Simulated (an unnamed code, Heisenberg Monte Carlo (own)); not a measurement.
**CoO: the spin model worked by hand**

The couplings of CoO come from one DFT run. What ordering temperature do they give in mean field, and can the program's values be reproduced by hand?

Main program and level: unnamed code; PBEsol with U = 3.5 eV on Co d; plane-wave spin-polarised DFT, collinear, default PAW files, exchange couplings from one run's states.

In doubt: couplings from runs with rigid moments are approximate, which bears on exchange couplings and what follows from them.

### 1. Set-up

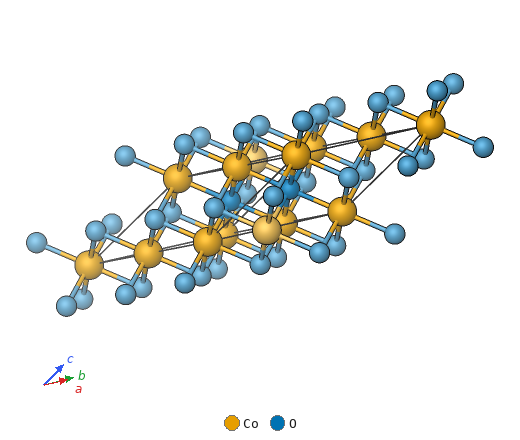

The cell as given, from a free direction (cobalt orange, oxygen blue). Some periodic images of atoms are drawn too.

### 2. Given

The input, input.yaml:

```yaml
crystal:
  lattice:
    - [3.010939089, 1.7383664936, 4.8798538124]
    - [0.0, 1.7383664936, 4.8798538124]
    - [1.5054695445, -0.8691832468, 4.8798538124]
  atoms:
    - { symbol: Co, position: [0.0, 0.0, 0.0], spin: 2.5 }
    - { symbol: Co, position: [0.5, 0.0, 0.0], spin: -2.5 }
    - { symbol: O, position: [0.75, 0.5, 0.5] }
    - { symbol: O, position: [0.25, 0.5, 0.5] }
magnetization:
  spin_polarized: true
kpoints:
  mp_grid: { grid: [5, 10, 10] }
  band_path:
    path:
      - [0.0, 0.0, 0.0]
      - [0.5, 0.5, 0.5]
      - [0.5, 0.187817029, 0.812182971]
      - [0.1243659421, -0.187817029, 0.5]
      - [0.5, 0.0, 0.5]
      - [0.0, 0.0, 0.0]
      - [0.0, -0.3439085145, 0.3439085145]
    npoints: 11
hamiltonian:
  xc: pbesol
  hubbard:
    sites: [{ species: Co, l: d, u_eff: 3.5, starting_ns: occupation_matrices }]
    projectors: ortho-atomic
scf:
  occupations: { method: fermi_dirac, width: 0.05 }
  lower_state_search: "off"
output:
  write_bands: true
  eigenstates:
    nscf_kmesh: { grid: [5, 10, 10] }
    top_band: c34
    exchange_couplings: { magnetic: [{ species: Co }] }
checkpoint:
  read: ground.run
```

Launch:

```sh
$ dft run input.yaml --threads 4 --pin off --max-ram 8192MiB --backend cpu --events-out ev --progress --plain --runs-dir out
```

Numbers of over 12 decimals in the logs are rounded to 6 here.

The log of the run:

```text
[...]
k-point 1 ↑: bands = [... 19 lower, 11.3888, 11.5322, 12.0625, 12.1691, 15.3545, 15.8541, 16.4616, 16.5283, ... 4 higher]
  k-point 2 ↑: bands = [... 19 lower, 11.4363, 11.5491, 12.3056, 12.6278, 15.3949, 16.3455, 16.3662, 17.2232, ... 4 higher]
  k-point 140 ↓: bands = [... 19 lower, 11.7478, 11.8491, 12.1097, 12.5729, 15.5809, 16.3963, 16.4569, 20.7407, ... 4 higher]
Occupation matrices written to <dir>
[key lines of the parts left out:]
SCF converged after 17 iterations
Magnetization: 0.0000 μB (23.0000 up, 23.0000 down)
Free energy (F): -11302.929273 eV
Fermi energy:    14.030427 eV
```

Run time: 5.3 min. Hardware: 4 threads of Arm Neoverse V1, shared host; peak memory 1.1 GiB.

This run about the antiferromagnetic state, at constrained moments, gave the couplings below. The convention is E = −Σ J_ij e_i·e_j over ordered pairs of unit vectors, so every pair counts twice and J > 0 favours parallel moments. The Co atoms that carry the moments see the same couplings, so one of them stands for all; s is +1 for neighbours whose moment is parallel in this state and −1 for opposed ones.

```tsv
distance (Å)	neighbours z	s	J (meV)
3.00	6	-1	0.389
3.01	6	+1	1.94
4.25	6	-1	-7.7
```

Shells beyond 4.25 Å are left out: from this cut on the running sum stays, over the next shells, within 2.5 % of the sum out to 9.5 Å, so closeness to the program's value is partly built in; the exercise shows the formula.

### 3. The molecular field

Replace the neighbours of one spin by their thermal mean, ⟨e_j⟩ = s_j m ẑ. Since each pair enters the energy twice, the spin feels E = −h e_z with h = 2 J₀ m and J₀ = Σ z s J. A classical unit vector in this field has m = L(h/k_BT), and the Langevin function starts as L(x) ≈ x/3. A solution with m ≠ 0 first appears where 2 J₀/(3 k_BT) = 1.

| distance (Å) | z × s × J | term (meV) | running J₀ (meV) | 2 J₀/3k_B (K) |
| --- | --- | --- | --- | --- |
| 3.00 | 6 × (-1) × (0.389) | -2.33 | -2.33 | -18.1 |
| 3.01 | 6 × (+1) × (1.94) | 11.6 | 9.31 | 72.0 |
| 4.25 | 6 × (-1) × (-7.7) | 46.2 | 55.5 | 429 |

With k_B = 0.08617 meV/K: T = 2 × 55.51 / (3 × 0.08617) = 429 K. The program, summing all shells, gives 423 K.

### 4. Energies of other orders

The energy of a collinear order is −Σ z s J a spin, with the signs s of that order. Summed by program over every pair out to 9.5 Å, against the free energies of self-consistent runs at a smearing of 0.05 eV (meV a magnetic atom, above «antiferro q=(1/2,1/2,1/2) +−»; q in fractions of the reciprocal vectors of the smallest cell):

| typed order | from the couplings | self-consistent | largest moment (μB) |
| --- | --- | --- | --- |
| antiferro q=(0,0,1/2) +− | 11.9 | 10.1 | 2.52 |
| ferro + | 88.2 | 104 | 2.59 |
| antiferro q=(0,1/2,1/2) +− | 106 | 124 | 2.58 |

### 5. What came out

```yaml
j0_from_the_table: 55.5 meV
mean_field_temperature_by_hand: 429 K
mean_field_temperature_of_the_program: 423 K
```

The table gives J₀ = 55.5 meV and a mean-field temperature of 429 K, 1.6 % from the program's value. Summed by distance, the neighbours at 4.25 Å support the order most, with 46.2 meV. The couplings miss the energies of the other orders by up to 18 %; leaving out the last 1 Å of pairs moves the sums by up to 0.194 meV. Fluctuations lower the estimate: 337 K by Tyablikov, 319 K by Monte Carlo (own code), smoothed heat-capacity peak and 355 K by its susceptibility peak, against 423 K in mean field.

Caveats: In sibling runs with other settings (the kind of rotation, the Hubbard U, the functional and Hund's J; 2 of 7 at rigid moments) the mean-field temperature, where this order stays the lowest by its couplings, runs from 341 to 517 K; it is not, or not firmly, in 1 (U = 0). This exercise is set only for crystals whose listed pairs give the program's mean-field value within 4 %, so that agreement is no test of the method. Temperatures are for classical spins of fixed length. The cell is a computed entry of a database, at its computed volume; whether it is the phase that this substance takes at low temperature was not checked, so the results belong to this structure alone. The program's own search for lower states was off in the run that this rests on.

[Logs and program files are shortened in this print: banners, set-up blocks, solver, clock and traceback lines can be left out without a mark of their own.]

[Logs are printed without paths, hosts, clocks, repeated set-up lines and the standing remarks that a program may print on its own settings, such as how far it seeks lower states.]

[Hosts, paths, dates, database ids (printed as entryN), source tags and the programs' standing remarks are cut or masked in the printed files.]

[Where a cell is said to come from a database of computed structures, the database is the Materials Project.]
